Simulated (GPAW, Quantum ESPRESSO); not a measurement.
Two runs for the F K edge of atom 2 in KF (Carobbiite, Fm-3m). Run A: Quantum ESPRESSO XSpectra, PBE, full core hole (charged cell), 12-atom cell with 6.5 Å between holes, 4×4×4 k points, dipole transitions, Lorentzian half width 0.4 eV. Run B differs in one choice.

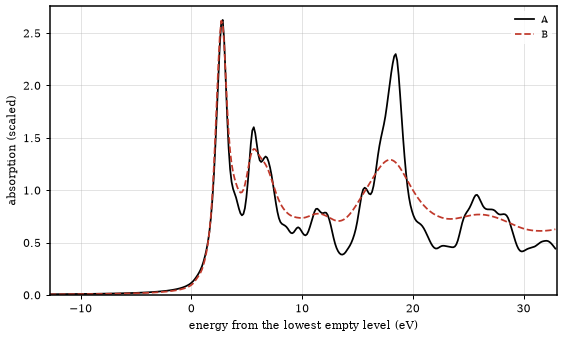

Energy from the lowest empty level; intensity scaled to a mean of 1 over the first 20 eV.

Question: What was changed?
a) the radius of the reconstruction
b) the volume of the cell
c) the broadening
d) the plane-wave cutoff

(c): run B changes the broadening from Lorentzian half width 0.4 eV to Lorentzian half width 0.3 eV up to 4 eV, rising linearly to 2.5 eV at 25 eV. Against the first run the r.m.s. difference is 25 %. The highest intensity below 16 eV goes from 2.8 eV (2.63) to 2.7 eV (2.62). Other settings could leave a like mark; this is the one that was changed.

Measured cost of this study's runs, whether or not they are used above (PBE, KF, cutoff 57 Ry), on shared hosts:

| program | run | atoms | k-mesh | core hole | hardware | wall time |
| --- | --- | --- | --- | --- | --- | --- |
| Quantum ESPRESSO's pw.x | SCF | 2 | 9×9×9 | – | 4 MPI ranks of Arm Neoverse V2 | 4.8 s |
| Quantum ESPRESSO's pw.x | SCF | 12 | 4×3×4 | FCH | 4 MPI ranks of Arm Neoverse V2 | 59 s |
| Quantum ESPRESSO's xspectra.x | absorption spectrum | 12 | 4×4×4 | FCH | 4 MPI ranks of Arm Neoverse V2 | 2.9 min |
| Quantum ESPRESSO's xspectra.x | a stored spectrum broadened anew | 12 | 4×4×4 | FCH | 1 thread of Arm Neoverse V2 | 2.3 s |

Each time is that of one step. Some steps read the files of earlier runs, which need not all be listed here.

[Hosts, paths, dates, database ids (printed as entryN), source tags and the programs' standing remarks are cut or masked in the printed files.]

[Lists of maxima count a maximum above −3 eV only where it reaches 4 % of the highest in the window and stands out from its surroundings by 2 % of it (1.5 % where it reaches 55 %); shoulders and weaker maxima are passed over, and of the rest the first, up to two pre-edge ones and the few strongest are named.]

[This study's Quantum ESPRESSO runs used version 7.5.]
